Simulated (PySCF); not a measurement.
# NOF (nitrosyl fluoride) at M06-L/def2-TZVPP

Aim: the vertical ionisation energy of NOF (nitrosyl fluoride) at M06-L/def2-TZVPP, from 2 runs. Input form: a Python script.

The calculation is run with PySCF 2.14.0.

5 further runs of the same task are left out: 5 set aside as unsound or not needed. Runs told in other sessions of the task aren't counted.

## 1. The system as given

NOF has 3 atoms, charge 0, and is taken as a singlet. As SMILES, `O=NF`. The shape is that of a GFN2-xTB optimisation.

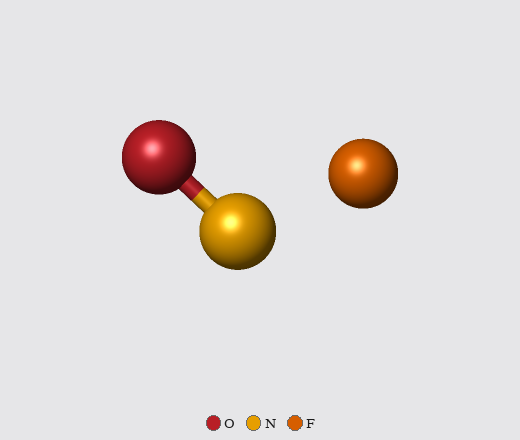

Viewed from a chosen angle; oxygen red, nitrogen amber, fluorine orange.

## 2. A single-point energy at M06-L/def2-TZVPP

job.py reads:

```python
from pyscf import gto, dft

mol = gto.M(
    atom=[
    ('O', (0.881240, 0.243070, 0.511850)),
    ('N', (0.147270, -0.481640, 0.029090)),
    ('F', (-1.028520, 0.238580, -0.540950)),
],
    verbose=3,
    max_memory=1860,
    spin=0,
    basis='def2-tzvpp',
)

myscf = dft.RKS(mol, xc='m06-l')
myscf.conv_tol = 1e-10
myscf.grids.level = 5
myscf.kernel()
if not myscf.converged:
    myscf = myscf.newton().run(myscf.mo_coeff, myscf.mo_occ)

e_tot = myscf.e_tot
print('E(%s) = %.9f' % ('M06-L', e_tot))
```

Launch:

```console
$ OMP_NUM_THREADS=1 python job.py
```

What it wrote:

```text
converged SCF energy = -229.785538280788
E(M06-L) = -229.785538281
```

Wall time 18 s (1 thread of Arm Neoverse V2, shared host); peak memory 0.47 GiB.

## 3. The doublet cation

calc.py reads:

```python
from pyscf import gto, dft

mol = gto.M(
    atom='O 0.881240 0.243070 0.511850; N 0.147270 -0.481640 0.029090; F -1.028520 0.238580 -0.540950',
    charge=1,
    verbose=4,
    max_memory=1860,
    spin=1,
    basis='def2-tzvpp',
)

ks = dft.UKS(mol, xc='m06-l')
ks.conv_tol = 1e-10
ks.grids.level = 5
ks.kernel()
if not ks.converged:
    ks = ks.newton().run(ks.mo_coeff, ks.mo_occ)

e_final = ks.e_tot
print('Final energy', e_final)
```

Launch:

```console
$ OMP_NUM_THREADS=1 python calc.py
```

What it wrote:

```text
PySCF version 2.14.0

[INPUT] num. atoms = 3
[INPUT] num. electrons = 23
[INPUT] charge = 1
[INPUT] spin (= nelec alpha-beta = 2S) = 1
[INPUT] symmetry False subgroup None
[INPUT] Mole.unit = angstrom
[INPUT] Symbol           X                Y                Z      unit          X                Y                Z       unit  Magmom
[INPUT]  1 O      0.881240000000   0.243070000000   0.511850000000 AA    1.665302250012   0.459335729098   0.967256316859 Bohr   0.0
[INPUT]  2 N      0.147270000000  -0.481640000000   0.029090000000 AA    0.278299966365  -0.910167690636   0.054972132964 Bohr   0.0
[INPUT]  3 F     -1.028520000000   0.238580000000  -0.540950000000 AA   -1.943621113638   0.450850858799  -1.022247347083 Bohr   0.0

nuclear repulsion = 65.8367320556134
number of shells = 33
number of NR pGTOs = 138
number of NR cGTOs = 93
basis = def2-tzvpp
ecp = {}

******** <class 'pyscf.dft.uks.UKS'> ********
method = UKS
initial guess = minao
damping factor = 0
level_shift factor = 0
DIIS = <class 'pyscf.scf.diis.CDIIS'>
diis_start_cycle = 1
diis_space = 8
diis_damp = 0
SCF conv_tol = 1e-10
SCF conv_tol_grad = None
SCF max_cycles = 50
direct_scf = True
direct_scf_tol = 1e-13
number electrons alpha = 12  beta = 11
XC library pyscf.dft.libxc version 7.0.0
    S. Lehtola, C. Steigemann, M. J.T. Oliveira, and M. A.L. Marques.,  SoftwareX 7, 1–5 (2018)
XC functionals = m06-l
    Y. Zhao and D. G. Truhlar.,  Theor. Chem. Acc. 120, 215 (2008)
radial grids:
    Treutler-Ahlrichs [JCP 102, 346 (1995); DOI:10.1063/1.469408] (M4) radial grids

becke partition: Becke, JCP 88, 2547 (1988); DOI:10.1063/1.454033
pruning grids: <function nwchem_prune>
grids dens level: 5
symmetrized grids: False
atomic radii adjust function: <function treutler_atomic_radii_adjust>
small_rho_cutoff = 0
Set gradient conv threshold to 1e-05
tot grids = 128976
init E= -230.124758805721
[... the frontier-level lines of each cycle are left out ...]


cycle= 1 E= -229.105531148665  delta_E= 1.02  |g|= 0.689  |ddm|= 1.16
cycle= 2 E= -226.065873824539  delta_E= 3.04  |g|= 2.88  |ddm|= 1.48
cycle= 3 E= -228.621860636145  delta_E= -2.56  |g|= 1.36  |ddm|= 1.31
cycle= 4 E= -229.255384744887  delta_E= -0.634  |g|= 0.397  |ddm|= 0.742
cycle= 5 E= -229.315916346401  delta_E= -0.0605  |g|= 0.0522  |ddm|= 0.215
cycle= 6 E= -229.31705914026  delta_E= -0.00114  |g|= 0.0159  |ddm|= 0.0388
cycle= 7 E= -229.317142688913  delta_E= -8.35e-05  |g|= 0.0104  |ddm|= 0.0137
cycle= 8 E= -229.317194934307  delta_E= -5.22e-05  |g|= 0.00251  |ddm|= 0.00712
cycle= 9 E= -229.317201613511  delta_E= -6.68e-06  |g|= 0.00148  |ddm|= 0.00489
cycle= 10 E= -229.317203439856  delta_E= -1.83e-06  |g|= 0.000767  |ddm|= 0.00254
cycle= 11 E= -229.317204070709  delta_E= -6.31e-07  |g|= 0.000193  |ddm|= 0.00198
cycle= 12 E= -229.317204120532  delta_E= -4.98e-08  |g|= 5.25e-05  |ddm|= 0.000641
cycle= 13 E= -229.31720412304  delta_E= -2.51e-09  |g|= 1.3e-05  |ddm|= 0.000148
cycle= 14 E= -229.317204123078  delta_E= -3.74e-11  |g|= 1.06e-05  |ddm|= 1.59e-05
cycle= 15 E= -229.317204123118  delta_E= -3.99e-11  |g|= 2.64e-06  |ddm|= 7.53e-06
Extra cycle  E= -229.317204123094  delta_E= 2.37e-11  |g|= 8.45e-06  |ddm|= 4.19e-06
converged SCF energy = -229.317204123094  <S^2> = 0.76154016  2S+1 = 2.0115071
Final energy -229.3172041230939
```

Wall time 44 s (1 thread of Arm Neoverse V2, shared host); peak memory 0.5 GiB.

## 4. Outcome

At M06-L/def2-TZVPP:

| quantity | value |
| --- | --- |
| singlet NOF: total energy | -229.78554 Eh |
| singlet NOF: dipole moment | 1.39 D |
| singlet NOF: HOMO energy | -8.29 eV |
| singlet NOF: LUMO energy | -4.31 eV |
| singlet NOF: HOMO–LUMO gap | 3.98 eV |
| doublet cation: total energy | -229.31720 Eh |
| doublet cation: HOMO energy (highest over α and β) | -19.23 eV |
| doublet cation: LUMO energy (lowest over α and β) | -17.22 eV |
| doublet cation: ⟨S²⟩ | 0.762 |
| vertical ionisation energy (to the doublet cation) | 12.744 eV |

**Reading.** Removing an electron at fixed nuclei costs 12.74 eV (1230 kJ/mol). The negative HOMO energy of the first species, 8.29 eV, lies 4.45 eV below that difference. Mulliken charges (singlet NOF) run from -0.23 on F3 to +0.41 on N2. Mulliken charges (doublet cation) run from +0.13 on F3 to +0.68 on N2.
